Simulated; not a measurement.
# Infrared lines of CsCl

CsCl in the cubic space group Pm3̄m, a = 3.968 Å. Zone-centre modes computed with LDA by linear response, at the computed lattice constants. Each line is drawn with a width of 4 cm⁻¹, chosen for the plot; the lines are those of transverse modes, and the longitudinal ones of polar modes lie higher.

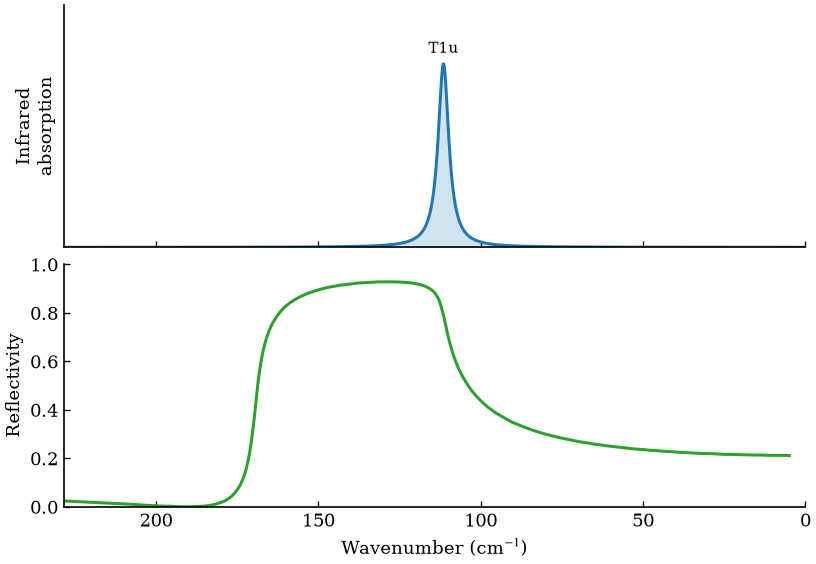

With two atoms in the primitive cell there are 3 optical modes. The two transverse ones lie at 111.5 cm⁻¹; the longitudinal one is lifted by its electric field. The vibrations raise the dielectric constant from 3.16 (electrons alone) to 7.29. By the Lyddane–Sachs–Teller relation the longitudinal partner of the single infrared mode then lies at 169 cm⁻¹. More than 80 % of the light is reflected from about 110 to 160 cm⁻¹: the reststrahlen band. The reflectivity treats each mode as an oscillator whose damping is assumed to be 2 % of its frequency.

The run (DFPT phonons, LDA, CsCl, 2 atoms, k-mesh 6×6×6, cutoff 653.1 eV) took 29 s on 2 threads of Arm Neoverse N1, shared host.
